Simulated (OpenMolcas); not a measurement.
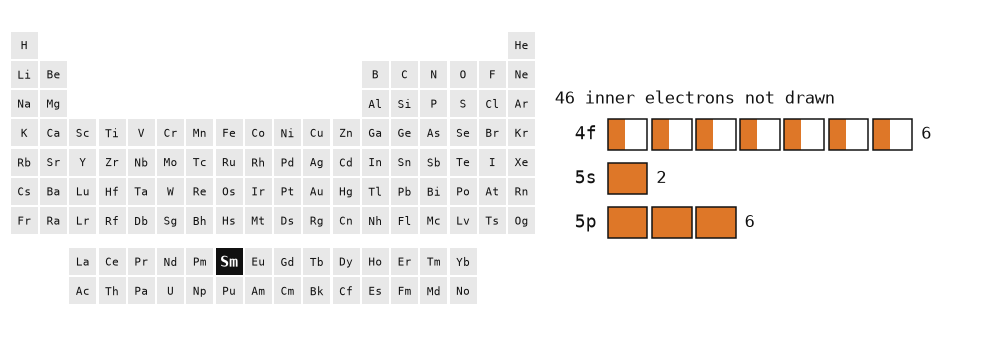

Left, the place of samarium in the periodic table; right, the outer shells of the leading configuration of the lowest level: a box for each of the 2l + 1 orbitals, shaded by the share of the shell that is filled, with the electron count at the right.

## Run report: Sm²⁺, multiconfigurational calculation (part 1 of 2)

Sm²⁺, among 3 point charges of −1 e at 2.53 Å, trigonal planar (D3h), whose field is part of the energies. Computed at this level: state-averaged CASSCF, active space 6 electrons in the shell 4f, basis ANO-RCC-VDZP, DKH2 scalar Hamiltonian, spin-orbit coupling by RASSI with atomic mean-field integrals (OpenMolcas).

## Input
```
&GATEWAY
Coord
1

Sm 0.0 0.0 0.0
Basis=ANO-RCC-VDZP
Group=NoSym
NoMove
AngMom=0.0 0.0 0.0
AMFI
XField
3 Angstrom 0
2.530000 0.000000 0.000000 -1.000000
-1.265000 2.191044 0.000000 -1.000000
-1.265000 -2.191044 0.000000 -1.000000
&SEWARD
&RASSCF
FileOrb=start.orb
Symmetry=1
Spin=7
nActEl=6 0 0
Inactive=27
Ras2=7
CIRoot=7 7 1
SDav=7
CIMx=300
Iter=120 100
PrWF=0.3
OrbListing=Nothing
MaxOrb=0
>>> COPY $Project.JobIph JOB001
&RASSCF
FileOrb=start.orb
Symmetry=1
Spin=5
nActEl=6 0 0
Inactive=27
Ras2=7
CIRoot=140 140 1
SDav=140
CIMx=300
Iter=120 100
PrWF=0.3
OrbListing=Nothing
MaxOrb=0
CIOnly
>>> COPY $Project.JobIph JOB002
&RASSCF
FileOrb=start.orb
Symmetry=1
Spin=3
nActEl=6 0 0
Inactive=27
Ras2=7
CIRoot=162 162 1
SDav=588
CIMx=300
Iter=120 100
PrWF=0.3
OrbListing=Nothing
MaxOrb=0
CIOnly
>>> COPY $Project.JobIph JOB003
&RASSCF
FileOrb=start.orb
Symmetry=1
Spin=1
nActEl=6 0 0
Inactive=27
Ras2=7
CIRoot=162 162 1
SDav=490
CIMx=300
Iter=120 100
PrWF=0.3
OrbListing=Nothing
MaxOrb=0
CIOnly
>>> COPY $Project.JobIph JOB004
&RASSI
NrOfJobIphs=3 7 86 77
1 2 3 4 5 6 7
1 2 3 4 5 6 7 8 9 10 11 12 13 14 15 16 17 18 19 20 21 22 23 24 25 26 27
28 29 30 31 32 33 34 35 36 37 38 39 40 41 42 43 44 45 46 47 48 49 50 51
52 53 54 55 56 57 58 59 60 61 62 63 64 65 66 67 68 69 70 71 72 73 74 75
76 77 78 79 80 81 82 83 84 85 86
1 2 3 4 5 6 7 8 9 10 11 12 13 14 15 16 17 18 19 20 21 22 23 24 25 26 27
28 29 30 31 32 33 34 35 36 37 38 39 40 41 42 43 44 45 46 47 48 49 50 51
52 53 54 55 56 57 58 59 60 61 62 63 64 65 66 67 68 69 70 71 72 73 74 75
76 77
IphNames
JOB001
JOB002
JOB003
EJob
SpinOrbit
DIPRint=1.0
SOCoupling=1000.0
Subsets=2
Property=9
'ANGMOM' 1 'ANGMOM' 2 'ANGMOM' 3 'MLTPL  1' 1 'MLTPL  1' 2 'MLTPL  1' 3
'AMFI' 1 'AMFI' 2 'AMFI' 3
SOProperty=3
'ANGMOM' 1 'ANGMOM' 2 'ANGMOM' 3
```

The file start.orb holds starting orbitals from an earlier step. A driver script formed the levels outside the program, from RASSI's spin-orbit matrix and the active-space energies, averaged over the components of each term or state.

Hardware: 1 thread of AMD EPYC (Zen 5), 450 GiB of memory available, shared host.

Launched with:
```bash
OMP_NUM_THREADS=1 MOLCAS_MEM=2252 MOLCAS_PROJECT=a pymolcas a.inp > a.log  # once for each step of the input, in one work folder
```

## The program's output (extracts)
```
--- SEWARD ---
Basis set label: SM.ANO-RCC...7S6P4D2F1G.

      Electronic valence basis set:
      ------------------
      Associated Effective Charge  62.000000 au
      Associated Actual Charge     62.000000 au
      Nuclear Model: Point charge

      Shell  nPrim  nBasis  Cartesian Spherical Contaminant
         s      25       7        X
         p      22       6        X
         d      15       4                 X
         f      11       2                 X
         g       4       1                 X
                  Relativistic Douglas-Kroll-Hess integrals:
                    - DKH order of Hamiltonian: 2
                    - DKH order of Properties : 0
                  Atomic mean-field integrals
--- RASSCF ---
Wave function specifications:
      -----------------------------

      Number of closed shell electrons          54
      Number of electrons in active shells       6
      Max number of holes in RAS1 space          0
      Max nr of electrons in RAS3 space          0
      Number of inactive orbitals               27
      Number of active orbitals                  7
      Number of secondary orbitals              34
      Spin quantum number                      3.0
      State symmetry                             1
Orbital specifications:
      -----------------------

      Symmetry species                           1
                                                 a
      Frozen orbitals                            0
      Inactive orbitals                         27
      Active orbitals                            7
      RAS1 orbitals                              0
      RAS2 orbitals                              7
      RAS3 orbitals                              0
      Secondary orbitals                        34
      Deleted orbitals                           0
      Number of basis functions                 68
      Number of CSFs                             7
      Number of root(s) required                 7
      Iter CI   SX   CI       RASSCF       Energy    max ROT     max BLB   max BLB  Level Ln srch  Step   QN
          iter iter root      energy       change     param      element    value   shift minimum  type update
 Nr of preliminary CI iterations:   1
      Total energies have been shifted. Add               -10000.00 au
        1   1    8    0  -419.12753924    0.00E+00  -2.51E-02   27  42 1  6.98E-02*  0.68   0.00    SX    NO
        2   1    8    0  -419.13483488   -7.30E-03*  1.31E-02   18  42 1  3.60E-02*  0.58   0.00    SX    NO
        3   1    8    0  -419.13666690   -1.83E-03* -8.16E-03   27  42 1  1.99E-02*  0.64   0.00    SX    NO
        4   1    8    0  -419.13730006   -6.33E-04* -4.66E-03   18  42 1  1.24E-02*  0.60   0.00    SX    NO
        5   1    7    0  -419.13751186   -2.12E-04* -1.74E-03   23  52 1  7.22E-03*  0.62   0.64    QN   YES
        6   1    7    0  -419.13762512   -1.13E-04*  1.50E-03   26  43 1 -1.58E-03*  0.62   1.09    QN   YES
        7   1    6    0  -419.13763311   -7.99E-06*  1.45E-03   25  47 1  7.51E-04*  0.62   1.98    LS   YES
        8   1    6    0  -419.13763570   -2.59E-06*  7.42E-04   27  42 1 -7.05E-04*  0.61   1.00    QN   YES
        9   1    6    0  -419.13763728   -1.58E-06*  3.65E-04   27  42 1 -2.07E-04*  0.62   1.49    LS   YES
       10   1    6    0  -419.13763747   -1.93E-07*  2.66E-04   26  43 1  2.48E-04*  0.62   1.00    QN   YES
       11   1    5    0  -419.13763767   -1.99E-07*  3.34E-04   26  43 1  1.50E-04*  0.62   2.25    LS   YES
       12   1    5    0  -419.13763776   -8.93E-08* -3.60E-05   26  38 1  5.56E-05   0.62   1.00    QN   YES
       13   1    5    0  -419.13763777   -7.65E-09  -4.11E-05   26  38 1  2.92E-05   0.62   2.00    QN   YES
      Convergence after 13 iterations
       14   1    5    0  -419.13763777   -2.68E-09  -4.11E-05   24  45 1  3.46E-06   0.62   2.00    QN   YES
      Natural orbitals and occupation numbers for root  1
      sym 1:   0.000000   1.000000   1.000000   1.000000   1.000000   1.000000   1.000000
      Natural orbitals and occupation numbers for root  2
      sym 1:   0.000000   1.000000   1.000000   1.000000   1.000000   1.000000   1.000000
      Natural orbitals and occupation numbers for root  3
      sym 1:   1.000000  -0.000000   1.000000   1.000000   1.000000   1.000000   1.000000
::    RASSCF root number  1 Total energy: -10419.14105441
::    RASSCF root number  2 Total energy: -10419.14092374
::    RASSCF root number  3 Total energy: -10419.13737714
::    RASSCF root number  4 Total energy: -10419.13737714
::    RASSCF root number  5 Total energy: -10419.13576105
::    RASSCF root number  6 Total energy: -10419.13576105
::    RASSCF root number  7 Total energy: -10419.13520983
--- RASSCF ---
Wave function specifications:
      -----------------------------

      Number of closed shell electrons          54
      Number of electrons in active shells       6
      Max number of holes in RAS1 space          0
      Max nr of electrons in RAS3 space          0
      Number of inactive orbitals               27
      Number of active orbitals                  7
      Number of secondary orbitals              34
      Spin quantum number                      2.0
      State symmetry                             1
Orbital specifications:
      -----------------------

      Symmetry species                           1
                                                 a
      Frozen orbitals                            0
      Inactive orbitals                         27
      Active orbitals                            7
      RAS1 orbitals                              0
      RAS2 orbitals                              7
      RAS3 orbitals                              0
      Secondary orbitals                        34
      Deleted orbitals                           0
      Number of basis functions                 68
      Number of CSFs                           140
      Number of root(s) required               140
      Iter CI   SX   CI       RASSCF       Energy    max ROT     max BLB   max BLB  Level Ln srch  Step   QN
          iter iter root      energy       change     param      element    value   shift minimum  type update
 Nr of preliminary CI iterations:   1
        1   1    0    0-10418.93747828    0.00E+00   0.00E+00   31  56 1 -1.79E-02*  0.00   0.00    SX    NO
      Natural orbitals and occupation numbers for root  1
      sym 1:   0.765247   0.829491   0.903958   0.924271   0.903578   0.905852   0.767604
      Natural orbitals and occupation numbers for root  2
      sym 1:   0.765251   0.903836   0.905853   0.924270   0.903699   0.829491   0.767599
      Natural orbitals and occupation numbers for root  3
      sym 1:   0.925325   0.793227   0.875669   0.765176   0.816118   0.912757   0.911727
::    RASSCF root number  1 Total energy: -10419.03952615
::    RASSCF root number  2 Total energy: -10419.03952615
::    RASSCF root number  3 Total energy: -10419.03882402
::    RASSCF root number  4 Total energy: -10419.03882402
::    RASSCF root number  5 Total energy: -10419.03844882
::    RASSCF root number  6 Total energy: -10419.02489514
::    RASSCF root number  7 Total energy: -10419.02489514
::    RASSCF root number  8 Total energy: -10419.02487453
::    RASSCF root number  9 Total energy: -10419.02487453
::    RASSCF root number 10 Total energy: -10419.02486896
::    RASSCF root number 11 Total energy: -10419.02483512
::    RASSCF root number 12 Total energy: -10419.02479348
::    RASSCF root number 13 Total energy: -10419.02479348
::    RASSCF root number 14 Total energy: -10419.02475109
::    RASSCF root number 15 Total energy: -10419.02475109
::    RASSCF root number 16 Total energy: -10419.02474724
::    RASSCF root number 17 Total energy: -10419.02472660
::    RASSCF root number 18 Total energy: -10419.02471572
::    RASSCF root number 19 Total energy: -10419.02435372
::    RASSCF root number 20 Total energy: -10419.02435372
::    RASSCF root number 21 Total energy: -10419.02360811
::    RASSCF root number 22 Total energy: -10419.02360811
::    RASSCF root number 23 Total energy: -10419.02110319
::    RASSCF root number 24 Total energy: -10419.02110319
::    RASSCF root number 25 Total energy: -10419.01981658
::    RASSCF root number 26 Total energy: -10419.01980779
::    RASSCF root number 27 Total energy: -10419.01896094
::    RASSCF root number 28 Total energy: -10419.01896094
::    RASSCF root number 29 Total energy: -10419.01855698
::    RASSCF root number 30 Total energy: -10419.01855698
--- RASSCF ---
Wave function specifications:
      -----------------------------

      Number of closed shell electrons          54
      Number of electrons in active shells       6
      Max number of holes in RAS1 space          0
      Max nr of electrons in RAS3 space          0
      Number of inactive orbitals               27
      Number of active orbitals                  7
      Number of secondary orbitals              34
      Spin quantum number                      1.0
      State symmetry                             1
Orbital specifications:
      -----------------------

      Symmetry species                           1
                                                 a
      Frozen orbitals                            0
      Inactive orbitals                         27
      Active orbitals                            7
      RAS1 orbitals                              0
      RAS2 orbitals                              7
      RAS3 orbitals                              0
      Secondary orbitals                        34
      Deleted orbitals                           0
      Number of basis functions                 68
      Number of CSFs                           588
      Number of root(s) required               162
      Iter CI   SX   CI       RASSCF       Energy    max ROT     max BLB   max BLB  Level Ln srch  Step   QN
          iter iter root      energy       change     param      element    value   shift minimum  type update
 Nr of preliminary CI iterations:   1
        1   1    0    0-10418.93128936    0.00E+00   0.00E+00   31  56 1 -2.05E-02*  0.00   0.00    SX    NO
      Natural orbitals and occupation numbers for root  1
      sym 1:   0.838464   0.867564   0.858553   0.871331   0.867564   0.858553   0.837970
      Natural orbitals and occupation numbers for root  2
      sym 1:   0.826328   0.859591   0.865224   0.882950   0.871124   0.865626   0.829157
      Natural orbitals and occupation numbers for root  3
      sym 1:   0.826433   0.871145   0.865244   0.882951   0.859570   0.865606   0.829051
::    RASSCF root number  1 Total energy: -10418.95572106
::    RASSCF root number  2 Total energy: -10418.95564735
::    RASSCF root number  3 Total energy: -10418.95564735
::    RASSCF root number  4 Total energy: -10418.95180328
::    RASSCF root number  5 Total energy: -10418.95177682
::    RASSCF root number  6 Total energy: -10418.95177682
::    RASSCF root number  7 Total energy: -10418.95169624
::    RASSCF root number  8 Total energy: -10418.95169624
::    RASSCF root number  9 Total energy: -10418.95157012
::    RASSCF root number 10 Total energy: -10418.95154332
::    RASSCF root number 11 Total energy: -10418.95135306
::    RASSCF root number 12 Total energy: -10418.95135306
::    RASSCF root number 13 Total energy: -10418.95107860
::    RASSCF root number 14 Total energy: -10418.95107860
::    RASSCF root number 15 Total energy: -10418.95072521
::    RASSCF root number 16 Total energy: -10418.95072487
::    RASSCF root number 17 Total energy: -10418.95028824
::    RASSCF root number 18 Total energy: -10418.95028824
::    RASSCF root number 19 Total energy: -10418.94977181
::    RASSCF root number 20 Total energy: -10418.94977181
::    RASSCF root number 21 Total energy: -10418.94919339
::    RASSCF root number 22 Total energy: -10418.94919339
::    RASSCF root number 23 Total energy: -10418.94859160
::    RASSCF root number 24 Total energy: -10418.94859160
::    RASSCF root number 25 Total energy: -10418.94803193
::    RASSCF root number 26 Total energy: -10418.94803193
::    RASSCF root number 27 Total energy: -10418.94672107
::    RASSCF root number 28 Total energy: -10418.94672107
::    RASSCF root number 29 Total energy: -10418.94670742
::    RASSCF root number 30 Total energy: -10418.94670742
--- RASSCF ---
Wave function specifications:
      -----------------------------

      Number of closed shell electrons          54
      Number of electrons in active shells       6
      Max number of holes in RAS1 space          0
      Max nr of electrons in RAS3 space          0
      Number of inactive orbitals               27
      Number of active orbitals                  7
      Number of secondary orbitals              34
      Spin quantum number                      0.0
      State symmetry                             1
Orbital specifications:
      -----------------------

      Symmetry species                           1
                                                 a
      Frozen orbitals                            0
      Inactive orbitals                         27
      Active orbitals                            7
      RAS1 orbitals                              0
      RAS2 orbitals                              7
      RAS3 orbitals                              0
      Secondary orbitals                        34
      Deleted orbitals                           0
      Number of basis functions                 68
      Number of CSFs                           490
      Number of root(s) required               162
      Iter CI   SX   CI       RASSCF       Energy    max ROT     max BLB   max BLB  Level Ln srch  Step   QN
          iter iter root      energy       change     param      element    value   shift minimum  type update
 Nr of preliminary CI iterations:   1
        1   1    0    0-10418.88411688    0.00E+00   0.00E+00   31  56 1 -2.42E-02*  0.00   0.00    SX    NO
      Natural orbitals and occupation numbers for root  1
      sym 1:   0.840326   0.862076   0.860067   0.870975   0.860067   0.862076   0.844415
      Natural orbitals and occupation numbers for root  2
      sym 1:   0.611309   1.084184   0.748169   1.099357   0.748169   1.084184   0.624629
      Natural orbitals and occupation numbers for root  3
      sym 1:   0.470445   1.063657   0.798401   1.139314   0.986701   0.998543   0.542938
::    RASSCF root number  1 Total energy: -10418.91787977
::    RASSCF root number  2 Total energy: -10418.91552515
::    RASSCF root number  3 Total energy: -10418.91548237
::    RASSCF root number  4 Total energy: -10418.91548237
::    RASSCF root number  5 Total energy: -10418.91535564
::    RASSCF root number  6 Total energy: -10418.91535564
::    RASSCF root number  7 Total energy: -10418.91515640
::    RASSCF root number  8 Total energy: -10418.91514227
::    RASSCF root number  9 Total energy: -10418.91487046
::    RASSCF root number 10 Total energy: -10418.91487046
::    RASSCF root number 11 Total energy: -10418.91452761
::    RASSCF root number 12 Total energy: -10418.91452761
::    RASSCF root number 13 Total energy: -10418.91413039
::    RASSCF root number 14 Total energy: -10418.91413020
::    RASSCF root number 15 Total energy: -10418.91368958
::    RASSCF root number 16 Total energy: -10418.91368958
::    RASSCF root number 17 Total energy: -10418.91321773
::    RASSCF root number 18 Total energy: -10418.91321773
::    RASSCF root number 19 Total energy: -10418.91272604
::    RASSCF root number 20 Total energy: -10418.91272604
::    RASSCF root number 21 Total energy: -10418.91221911
::    RASSCF root number 22 Total energy: -10418.91221911
::    RASSCF root number 23 Total energy: -10418.91168629
::    RASSCF root number 24 Total energy: -10418.91168629
::    RASSCF root number 25 Total energy: -10418.91109595
::    RASSCF root number 26 Total energy: -10418.91109595
::    RASSCF root number 27 Total energy: -10418.90891968
::    RASSCF root number 28 Total energy: -10418.90891646
::    RASSCF root number 29 Total energy: -10418.90891646
::    RASSCF root number 30 Total energy: -10418.90890415
```

(Continued in part 2.) Outcome of the run: converged.

The OpenMolcas run behind this took 80 s of wall time on one thread of AMD EPYC 9R45 (Zen 5). The machine was shared with other jobs, which can slow a run.
